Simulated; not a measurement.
# H_N (+2) in a 120-atom cell of Be3N2 (P6_3/mmc)

Aim: the structure, spin and electronic states of H_N in Be3N2 (P6_3/mmc) with charge +2. The model is a cell of 120 host atoms with 1 N taken out and 1 H put in.

Calculated with an electronic-structure code; plane-wave PAW DFT, PBEsol and r2SCAN; relaxation and single points of a defect supercell at fixed charge in a uniform background.

## 1. Set-up

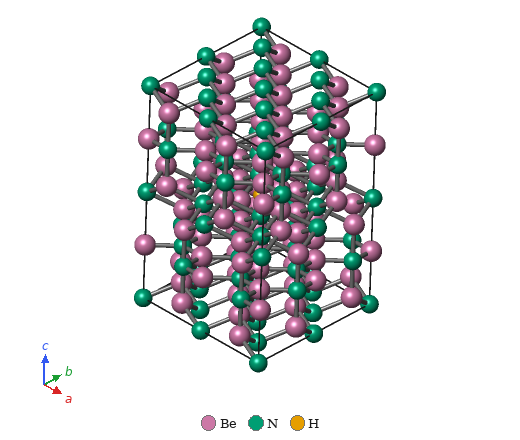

The starting structure, seen slightly off an axis (beryllium pink, nitrogen teal, hydrogen orange). Some periodic images of atoms are drawn too.

The cell holds 120 atoms: 72 Be, 47 N and 1 H. Cell: a = 9.829 Å, b = 9.829 Å, c = 9.710 Å, α = 90.0°, β = 90.0°, γ = 120.0°. It derives from Be3N2 (space group P6_3/mmc). Nearest the centre at fractional (0.500, 0.500, 0.500): H112 at 0.00 Å, Be42 at 1.81 Å, Be70 at 1.81 Å, Be95 at 1.81 Å, Be94 at 1.81 Å, Be101 at 1.81 Å, Be6 at 1.81 Å, Be103 at 2.43 Å. The cell carries charge +2.

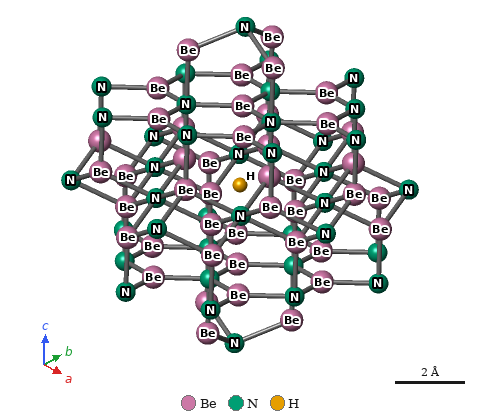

The atoms within 5 Å of the centre.

Known beforehand: the electronic dielectric constant, (4.54, 4.54, 5.47), and the static one, (11.71, 11.71, 32.82), from a response run on this crystal (DFPT, PBEsol) at that run's own cell.

The cell's shortest repeat is 9.7 Å.

## 2. Relaxing the atoms, PBEsol

Each atom starts 0.05 Å or so off its site in a random direction: a symmetric start keeps its symmetry, and would miss off-centre moves and Jahn–Teller distortions. Forces are taken at one point at (¼, ¼, ¼). The cell holds 2 electrons fewer than the neutral one, with a uniform background that keeps it neutral on the whole.

qp2.relax/input.yaml reads:

```yaml
crystal:
  lattice:
    - [8.51188336, 4.91433815, 0.0]
    - [-8.51188336, 4.91433815, 0.0]
    - [0.0, 0.0, 9.71005664]
  atoms:
    - { symbol: Be, position: [0.0, 0.33333333, 0.07824696] }
    - { symbol: Be, position: [0.16666667, 0.16666667, 0.07824696] }
    - { symbol: Be, position: [0.33333333, 0.0, 0.07824696] }
    - { symbol: Be, position: [0.0, 0.16666667, 0.57824696] }
    - { symbol: Be, position: [0.16666667, 0.0, 0.57824696] }
    - { symbol: Be, position: [0.33333333, 0.33333333, 0.57824696] }
    - { symbol: Be, position: [0.0, 0.16666667, 0.92175304] }
    - { symbol: Be, position: [0.16666667, 0.0, 0.92175304] }
    - { symbol: Be, position: [0.33333333, 0.33333333, 0.92175304] }
    - { symbol: Be, position: [0.0, 0.33333333, 0.42175304] }
    - { symbol: Be, position: [0.16666667, 0.16666667, 0.42175304] }
    - { symbol: Be, position: [0.33333333, 0.0, 0.42175304] }
    - { symbol: Be, position: [0.0, 0.0, 0.25] }
    - { symbol: Be, position: [0.16666667, 0.33333333, 0.25] }
    - { symbol: Be, position: [0.33333333, 0.16666667, 0.25] }
    - { symbol: Be, position: [0.0, 0.0, 0.75] }
    - { symbol: Be, position: [0.16666667, 0.33333333, 0.75] }
    - { symbol: Be, position: [0.33333333, 0.16666667, 0.75] }
    - { symbol: "N", position: [0.0, 0.0, 0.0] }
    - { symbol: "N", position: [0.16666667, 0.33333333, 0.0] }
    - { symbol: "N", position: [0.33333333, 0.16666667, 0.0] }
    - { symbol: "N", position: [0.0, 0.0, 0.5] }
    - { symbol: "N", position: [0.16666667, 0.33333333, 0.5] }
    - { symbol: "N", position: [0.33333333, 0.16666667, 0.5] }
    - { symbol: "N", position: [0.0, 0.33333333, 0.25] }
    - { symbol: "N", position: [0.16666667, 0.16666667, 0.25] }
    - { symbol: "N", position: [0.33333333, 0.0, 0.25] }
    - { symbol: "N", position: [0.0, 0.16666667, 0.75] }
    - { symbol: "N", position: [0.16666667, 0.0, 0.75] }
    - { symbol: "N", position: [0.33333333, 0.33333333, 0.75] }
    - { symbol: Be, position: [0.0, 0.83333333, 0.07824696] }
    - { symbol: Be, position: [0.16666667, 0.66666667, 0.07824696] }
    - { symbol: Be, position: [0.33333333, 0.5, 0.07824696] }
    - { symbol: Be, position: [0.0, 0.66666667, 0.57824696] }
    - { symbol: Be, position: [0.16666667, 0.5, 0.57824696] }
    - { symbol: Be, position: [0.33333333, 0.83333333, 0.57824696] }
    - { symbol: Be, position: [0.0, 0.66666667, 0.92175304] }
    - { symbol: Be, position: [0.16666667, 0.5, 0.92175304] }
    - { symbol: Be, position: [0.33333333, 0.83333333, 0.92175304] }
    - { symbol: Be, position: [0.0, 0.83333333, 0.42175304] }
    - { symbol: Be, position: [0.16666667, 0.66666667, 0.42175304] }
    - { symbol: Be, position: [0.33333333, 0.5, 0.42175304] }
    - { symbol: Be, position: [0.0, 0.5, 0.25] }
    - { symbol: Be, position: [0.16666667, 0.83333333, 0.25] }
    - { symbol: Be, position: [0.33333333, 0.66666667, 0.25] }
    - { symbol: Be, position: [0.0, 0.5, 0.75] }
    - { symbol: Be, position: [0.16666667, 0.83333333, 0.75] }
    - { symbol: Be, position: [0.33333333, 0.66666667, 0.75] }
    - { symbol: "N", position: [0.0, 0.5, 0.0] }
    - { symbol: "N", position: [0.16666667, 0.83333333, 0.0] }
    - { symbol: "N", position: [0.33333333, 0.66666667, 0.0] }
    - { symbol: "N", position: [0.0, 0.5, 0.5] }
    - { symbol: "N", position: [0.16666667, 0.83333333, 0.5] }
    - { symbol: "N", position: [0.33333333, 0.66666667, 0.5] }
    - { symbol: "N", position: [0.0, 0.83333333, 0.25] }
    - { symbol: "N", position: [0.16666667, 0.66666667, 0.25] }
    - { symbol: "N", position: [0.33333333, 0.5, 0.25] }
    - { symbol: "N", position: [0.0, 0.66666667, 0.75] }
    - { symbol: "N", position: [0.16666667, 0.5, 0.75] }
    - { symbol: "N", position: [0.33333333, 0.83333333, 0.75] }
    - { symbol: Be, position: [0.5, 0.33333333, 0.07824696] }
    - { symbol: Be, position: [0.66666667, 0.16666667, 0.07824696] }
    - { symbol: Be, position: [0.83333333, 0.0, 0.07824696] }
    - { symbol: Be, position: [0.5, 0.16666667, 0.57824696] }
    - { symbol: Be, position: [0.66666667, 0.0, 0.57824696] }
    - { symbol: Be, position: [0.83333333, 0.33333333, 0.57824696] }
    - { symbol: Be, position: [0.5, 0.16666667, 0.92175304] }
    - { symbol: Be, position: [0.66666667, 0.0, 0.92175304] }
    - { symbol: Be, position: [0.83333333, 0.33333333, 0.92175304] }
    - { symbol: Be, position: [0.5, 0.33333333, 0.42175304] }
    - { symbol: Be, position: [0.66666667, 0.16666667, 0.42175304] }
    - { symbol: Be, position: [0.83333333, 0.0, 0.42175304] }
    - { symbol: Be, position: [0.5, 0.0, 0.25] }
    - { symbol: Be, position: [0.66666667, 0.33333333, 0.25] }
    - { symbol: Be, position: [0.83333333, 0.16666667, 0.25] }
    - { symbol: Be, position: [0.5, 0.0, 0.75] }
    - { symbol: Be, position: [0.66666667, 0.33333333, 0.75] }
    - { symbol: Be, position: [0.83333333, 0.16666667, 0.75] }
    - { symbol: "N", position: [0.5, 0.0, 0.0] }
    - { symbol: "N", position: [0.66666667, 0.33333333, 0.0] }
    - { symbol: "N", position: [0.83333333, 0.16666667, 0.0] }
    - { symbol: "N", position: [0.5, 0.0, 0.5] }
    - { symbol: "N", position: [0.66666667, 0.33333333, 0.5] }
    - { symbol: "N", position: [0.83333333, 0.16666667, 0.5] }
    - { symbol: "N", position: [0.5, 0.33333333, 0.25] }
    - { symbol: "N", position: [0.66666667, 0.16666667, 0.25] }
    - { symbol: "N", position: [0.83333333, 0.0, 0.25] }
    - { symbol: "N", position: [0.5, 0.16666667, 0.75] }
    - { symbol: "N", position: [0.66666667, 0.0, 0.75] }
    - { symbol: "N", position: [0.83333333, 0.33333333, 0.75] }
    - { symbol: Be, position: [0.5, 0.83333333, 0.07824696] }
    - { symbol: Be, position: [0.66666667, 0.66666667, 0.07824696] }
    - { symbol: Be, position: [0.83333333, 0.5, 0.07824696] }
    - { symbol: Be, position: [0.5, 0.66666667, 0.57824696] }
    - { symbol: Be, position: [0.66666667, 0.5, 0.57824696] }
    - { symbol: Be, position: [0.83333333, 0.83333333, 0.57824696] }
    - { symbol: Be, position: [0.5, 0.66666667, 0.92175304] }
    - { symbol: Be, position: [0.66666667, 0.5, 0.92175304] }
    - { symbol: Be, position: [0.83333333, 0.83333333, 0.92175304] }
    - { symbol: Be, position: [0.5, 0.83333333, 0.42175304] }
    - { symbol: Be, position: [0.66666667, 0.66666667, 0.42175304] }
    - { symbol: Be, position: [0.83333333, 0.5, 0.42175304] }
    - { symbol: Be, position: [0.5, 0.5, 0.25] }
    - { symbol: Be, position: [0.66666667, 0.83333333, 0.25] }
    - { symbol: Be, position: [0.83333333, 0.66666667, 0.25] }
    - { symbol: Be, position: [0.5, 0.5, 0.75] }
    - { symbol: Be, position: [0.66666667, 0.83333333, 0.75] }
    - { symbol: Be, position: [0.83333333, 0.66666667, 0.75] }
    - { symbol: "N", position: [0.5, 0.5, 0.0] }
    - { symbol: "N", position: [0.66666667, 0.83333333, 0.0] }
    - { symbol: "N", position: [0.83333333, 0.66666667, 0.0] }
    - { symbol: H, position: [0.5, 0.5, 0.5] }
    - { symbol: "N", position: [0.66666667, 0.83333333, 0.5] }
    - { symbol: "N", position: [0.83333333, 0.66666667, 0.5] }
    - { symbol: "N", position: [0.5, 0.83333333, 0.25] }
    - { symbol: "N", position: [0.66666667, 0.66666667, 0.25] }
    - { symbol: "N", position: [0.83333333, 0.5, 0.25] }
    - { symbol: "N", position: [0.5, 0.66666667, 0.75] }
    - { symbol: "N", position: [0.66666667, 0.5, 0.75] }
    - { symbol: "N", position: [0.83333333, 0.83333333, 0.75] }
  host:
    repeats: [2, 2, 1]
    atoms:
      - { symbol: Be, position: [0.0, 0.66666667, 0.07824696] }
      - { symbol: Be, position: [0.33333333, 0.33333333, 0.07824696] }
      # ... 28 more atoms of the perfect host
total_charge: 2
basis:
  ecutwfc: 420
  xc_grid: 2
hamiltonian:
  xc: pbesol
kpoints:
  mp_grid: { grid: [1, 1, 1], shift: [0.25, 0.25, 0.25] }
scf:
  occupations: { method: fixed }
  max_iter: 100
output:
  forces: true
  charged_corrections:
    epsilon: [4.54, 4.54, 5.47]
    static_epsilon: [11.71, 11.71, 32.82]
    defect_position: [0.5, 0.5, 0.5]
relax:
  f_tol: 0.02
  max_steps: 80
  random_displacement: { amplitude: 0.05, seed: 9433 }
checkpoint:
  write: "../qp2.relax.run"
  compress: false
  write_wavefunctions: true
  write_every: 100000
```

The run is started by

```
$ dft run input.yaml --threads 4 --pin off --max-ram 7536MiB --backend cpu --events-out ev --progress --plain --runs-dir out
```

Numbers of over 12 decimals in the logs are rounded to 6 here.

The program printed:

```text
[... repeated set-up lines and file paths are left out, and long positions are rounded to six places ...]
Engine: dft, aarch64-unknown-linux-gnu
Pseudopotentials: kind: paw
Pseudopotential: Be, paw, valence charge 2, recommended cutoff 420 eV (normal), Be.paw
Pseudopotential: N, paw, valence charge 5, recommended cutoff 420 eV (normal), N.paw
Pseudopotential: H, paw, valence charge 1, recommended cutoff 420 eV (normal), H.paw
Functional definition: PBEsol
  exchange = pbesol_x
  correlation = pbesol_c
Crystal: 120 atoms, lattice volume = 812.349 Å³
Basis set: ecut = 420 eV, 15933 PW (Γ), exchange–correlation on 144×144×144 points (8 copies of the dense FFT grid, shifted against one another)
Bands: 309, of which v1, the nominal top of the filled ones, is band 189 counted from 1 (188 counted from 0)
Symmetry: 1 space group operations
k-points: 1
Non-local potential: Be, projectors of the file, l = 0: 2, l = 1: 2, l = 2: 1
Non-local potential: N, projectors of the file, l = 0: 2, l = 1: 2, l = 2: 1
Non-local potential: H, projectors of the file, l = 0: 2, l = 1: 1
PAW form: soft (Blöchl's): semilocal exchange-correlation on the pseudo side does not see the compensation charge
PAW frozen core: Be, regenerated for the run's functional, and the local potential with it (the file was generated under x = pbe(κ = 0.804, μ = 0.219515), c = pbe(β = 0.066725))
PAW frozen core: N, regenerated for the run's functional, and the local potential with it (the file was generated under x = pbe(κ = 0.804, μ = 0.219515), c = pbe(β = 0.066725))
PAW one-centre angular grid: Be, 110 points (default); XC on 64 Gauss nodes
PAW one-centre angular grid: N, 110 points (default); XC on 64 Gauss nodes
PAW one-centre angular grid: H, 110 points (default); XC on 64 Gauss nodes
Initial density: superposition of atomic densities (neutral atoms scaled as one to the charged cell's electrons: chi_scale 0, normalization atom), corrected by the library's trained network
Initial wavefunctions: pseudopotential atomic-orbital guess
Functional: x = pbesol(κ = 0.804, μ = 0.123457), c = pbesol(β = 0.046)
SCF iter   1: F=—  HF=-24454.332783 eV  |F-HF|=—  |Δ(HF+E_count)|=         —  Δρ=5.56e-3  dr2=1.78e0  ethr=1.77e-3  ⟨swp⟩=6.0  Hψ=1138  notcnv=0  defer=118
preconditioner: auto → Resta (q_TF=auto, 2.402 Å⁻¹)  ε∞=3.7  [insulator: Δε(μ)=2.623 eV  Ē_g=15.382 eV  n_scr=198 (ndim 8)  ℏωp=25.3 eV  f_vac=0.000  ε∞_Penn≈3.7]
SCF iter   2: F=—  HF=-24453.948422 eV  |F-HF|=—  |Δ(HF+E_count)|=   3.84e-1  Δρ=3.04e-3  dr2=2.46e-1  ethr=4.70e-4  ⟨swp⟩=2.0  Hψ=319  notcnv=0  defer=118
SCF iter   3: F=—  HF=-24453.881564 eV  |F-HF|=—  |Δ(HF+E_count)|=   6.69e-2  Δρ=1.30e-3  dr2=1.29e-2  ethr=6.51e-5  ⟨swp⟩=3.0  Hψ=341  notcnv=0  defer=118
SCF iter   4: F=—  HF=-24453.878222 eV  |F-HF|=—  |Δ(HF+E_count)|=   3.34e-3  Δρ=6.99e-4  dr2=3.78e-3  ethr=3.43e-6  ⟨swp⟩=2.0  Hψ=386  notcnv=0  defer=118
SCF iter   5: F=—  HF=-24453.877379 eV  |F-HF|=—  |Δ(HF+E_count)|=   8.43e-4  Δρ=1.02e-4  dr2=1.05e-4  ethr=9.99e-7  ⟨swp⟩=2.0  Hψ=452  notcnv=0  defer=118
SCF iter   6: F=—  HF=-24453.877369 eV  |F-HF|=—  |Δ(HF+E_count)|=   1.02e-5  Δρ=4.38e-5  dr2=1.90e-5  ethr=2.79e-8  ⟨swp⟩=2.0  Hψ=384  notcnv=0  defer=118
SCF iter   7: F=-24453.877364 eV  HF=-24453.877365 eV  |F-HF|=1.71e-6  |Δ(HF+E_count)|=   3.34e-6  Δρ=1.11e-5  dr2=2.32e-6  ethr=2.65e-9  ⟨swp⟩=3.0  Hψ=691  notcnv=0
SCF 1 converged in 7 iterations: F = -24453.877364 eV  dr2 = 2.32e-6
  greatest PAW one-centre occupation: 0.790 electrons in one spin orbital (limit 2), on the N atom at site 29 (counted from 0), in its partial waves of l = 0
relax step   1: F+E_penalty+E_count = -24453.87736359 eV  Δ(F+E_penalty+E_count) = +0.000e0 eV  max|allowed force component| = 2.922e0 eV/Å  Δτ_max = 0.0000 Å  (7 SCF iters, dr2 threshold 1.00e-5 eV, accepted)
[... the SCF cycles and remarks between the steps are left out from here to the last step ...]
relax step   2: F+E_penalty+E_count = -24457.53674462 eV  Δ(F+E_penalty+E_count) = -3.659e0 eV  max|allowed force component| = 1.765e0 eV/Å  Δτ_max = 0.1609 Å  (6 SCF iters, dr2 threshold 1.00e-4 eV, accepted)
relax step   3: F+E_penalty+E_count = -24458.89439694 eV  Δ(F+E_penalty+E_count) = -1.358e0 eV  max|allowed force component| = 3.207e-1 eV/Å  Δτ_max = 0.1276 Å  (6 SCF iters, dr2 threshold 1.00e-4 eV, accepted)
relax step   4: F+E_penalty+E_count = -24458.91758527 eV  Δ(F+E_penalty+E_count) = -2.319e-2 eV  max|allowed force component| = 6.592e-2 eV/Å  Δτ_max = 0.0176 Å  (5 SCF iters, dr2 threshold 6.43e-6 eV, accepted)
relax step   5: F+E_penalty+E_count = -24458.91960343 eV  Δ(F+E_penalty+E_count) = -2.018e-3 eV  max|allowed force component| = 2.781e-2 eV/Å  Δτ_max = 0.0069 Å  (5 SCF iters, accepted)
SCF iter   1: F=—  HF=-24458.919003 eV  |F-HF|=—  |Δ(HF+E_count)|=         —  Δρ=1.71e-4  dr2=3.15e-4  ethr=1.75e-6  ⟨swp⟩=4.0  Hψ=572  notcnv=0  defer=118
SCF iter   2: F=—  HF=-24458.918913 eV  |F-HF|=—  |Δ(HF+E_count)|=   9.06e-5  Δρ=8.37e-5  dr2=6.61e-5  ethr=8.33e-8  ⟨swp⟩=2.0  Hψ=457  notcnv=0  defer=115
SCF iter   3: F=—  HF=-24458.920216 eV  |F-HF|=—  |Δ(HF+E_count)|=   1.30e-3  Δρ=2.67e-5  dr2=6.34e-6  ethr=1.75e-8  ⟨swp⟩=2.0  Hψ=336  notcnv=0  defer=115
SCF iter   4: F=—  HF=-24458.920215 eV  |F-HF|=—  |Δ(HF+E_count)|=   1.62e-6  Δρ=6.75e-6  dr2=3.30e-7  ethr=1.68e-9  ⟨swp⟩=2.0  Hψ=382  notcnv=0  defer=115
SCF iter   5: F=-24458.920215 eV  HF=-24458.920215 eV  |F-HF|=6.71e-9  |Δ(HF+E_count)|=   7.45e-8  Δρ=1.39e-6  dr2=1.31e-8  ethr=2.65e-11  ⟨swp⟩=3.0  Hψ=691  notcnv=0
SCF 6 converged in 5 iterations: F = -24458.920215 eV  dr2 = 1.31e-8
relax step   6: F+E_penalty+E_count = -24458.92021462 eV  Δ(F+E_penalty+E_count) = -6.112e-4 eV  max|allowed force component| = 1.946e-2 eV/Å  Δτ_max = 0.0044 Å  (5 SCF iters, accepted)
NSCF: frozen V_eff on 1 k-points
the band table was solved once a step of the walk had ended and its energy, with any forces and stress, was formed, with the checks that follow a solve (1652 applications of the Hamiltonian). They found nothing against the state; [...]
SCF converged after 5 iterations
Free energy (F): -24458.920215 eV
Harris-Foulkes:  -24458.920215 eV  (|F-HF|=6.71e-9)
Internal energy: -24458.920215 eV  (E = F + TS)
E sigma→0 (E₀):  -24458.920215 eV
Fermi energy:    7.554548 eV
--- Per-component energies (eV) ---
  E_band       = 630.545865
  E_kinetic    = 7819.718187
  E_local      = -9820.578796  (includes V_loc(G=0)·N_el)
  E_nonlocal   = 2473.995417
  E_hartree    = 3161.074849
  E_xc         = -4264.819502
  E_vxc        = -5142.922068  (∫ρ·V_xc dr)
  E_paw        = -9897.761481  (= ΣΔE_a)
  E_vpaw       = -1021.818462  (= ΣTr[D̂ρ^β])
  E_aug_tail   = 0.003457  (compensation charges beyond the density's cutoff)
  E_ewald      = -13932.559246
  E_core_change = 2.006900  (= ΣΔE_core)
  E_smearing   = -0.000000  (= −TS)
  E_closure    = -0.000000  (closes the sum)
  E_deformation_potential = 37.178929  (in the stress; not in F)
  Σ components = -24458.920215   (vs F -24458.920215, Δ=0.00e0)
--- Forces (eV/Å), atoms counted from 1 ---
  atom   1  Be     0.00523783     0.00309043     0.00230194
  atom   2  Be    -0.00378204    -0.00170438     0.00111452
  [... 3 atoms left out ...]
  atom   6  Be     0.00057540    -0.00110423     0.00113112
  [... 35 atoms left out ...]
  atom  42  Be    -0.00460987    -0.00205799     0.00069304
  [... 27 atoms left out ...]
  atom  70  Be     0.00299805    -0.00382284     0.00417386
  [... 12 atoms left out ...]
  atom  83  N      0.00526543     0.00051668    -0.00046160
  [... 10 atoms left out ...]
  atom  94  Be    -0.00302344     0.00000412    -0.00124746
  atom  95  Be    -0.00090824    -0.00370504    -0.00414625
  [... 5 atoms left out ...]
  atom 101  Be     0.00168373     0.00420939     0.00070611
  [... 1 atom left out ...]
  atom 103  Be    -0.00218361     0.00098195    -0.00654071
  [... 2 atoms left out ...]
  atom 106  Be     0.00005583    -0.00119052     0.00625631
  [... 5 atoms left out ...]
  atom 112  H      0.00025110     0.00052350    -0.00445846
  [... 8 atoms left out ...]
  max |Σ_I F_I| component: 1.04e-5 eV/Å
--- Charged-cell corrections in eV (Makov–Payne, q = +2.000 e, ε = [11.710, 11.710, 32.820]) ---
  F (periodic)     = -24458.920215  (uncorrected; the corrections below are reported, never added to it)
  E_corr1          = +0.497151  (monopole, q²α_M/2ε̄L, of the cell on which ε is isotropic)
  F Makov-Payne    = -24458.423063  (F + E_corr1; no measured alignment; for a localised charge, not one spread in a band: unchecked)
  no potential alignment in this run, which stands beside a crystal: run the host's input off dft write-host-input, and read the two finished runs by dft place-levels (neither reads a slab, a wire or a sheet, whose cell leaves a vacuum)
--- Band table (eV) ---
  k-point 0: bands = ["-8.2452", "-7.9801", "-7.9731", "-7.8821", [... 301 left out ...] "19.4096", "19.4601", "19.4741", "19.4761"]
--- Relaxed structure (6 steps of the walk, 6 accepted, 0 SCFs on fresh bases) ---
  F+E_penalty+E_count = -24458.92021462 eV   max|allowed force component| = 1.946e-2 eV/Å
  atoms:
    - { symbol: Be, position: [-0.000911, 0.333122, 0.077899] }
    - { symbol: Be, position: [0.165711, 0.165295, 0.076434] }
    [... 3 atoms left out ...]
    - { symbol: Be, position: [0.310584, 0.310399, 0.584099] }
    [... 35 atoms left out ...]
    - { symbol: Be, position: [0.310815, 0.500040, 0.415929] }
    [... 27 atoms left out ...]
    - { symbol: Be, position: [0.500523, 0.311394, 0.416289] }
    [... 12 atoms left out ...]
    - { symbol: N, position: [0.665626, 0.334958, 0.500230] }
    [... 10 atoms left out ...]
    - { symbol: Be, position: [0.500413, 0.689489, 0.584179] }
    - { symbol: Be, position: [0.689494, 0.500467, 0.583964] }
    [... 5 atoms left out ...]
    - { symbol: Be, position: [0.689661, 0.689486, 0.415812] }
    [... 1 atom left out ...]
    - { symbol: Be, position: [0.500274, 0.500108, 0.245915] }
    [... 2 atoms left out ...]
    - { symbol: Be, position: [0.500241, 0.500066, 0.753810] }
    [... 5 atoms left out ...]
    - { symbol: H, position: [0.500800, 0.499746, 0.500219] }
    [... 8 atoms left out ...]
```

Elapsed: 65 s, on 4 threads of Arm Neoverse V2, shared host; peak memory 1.7 GiB.

[end of part 1 of 2]

[Logs are printed without paths, hosts, clocks, repeated set-up lines and the standing remarks that a program may print on its own settings, such as how far it seeks lower states.]

[Hosts, paths, dates, database ids (printed as entryN), source tags and the programs' standing remarks are cut or masked in the printed files.]

[A defect's name tells the site on which it was built; relaxed atoms can leave that site.]

[For some hosts the program warned that the k-mesh of the response run may be too coarse for force constants and the static dielectric constant; such warnings are not shown here.]
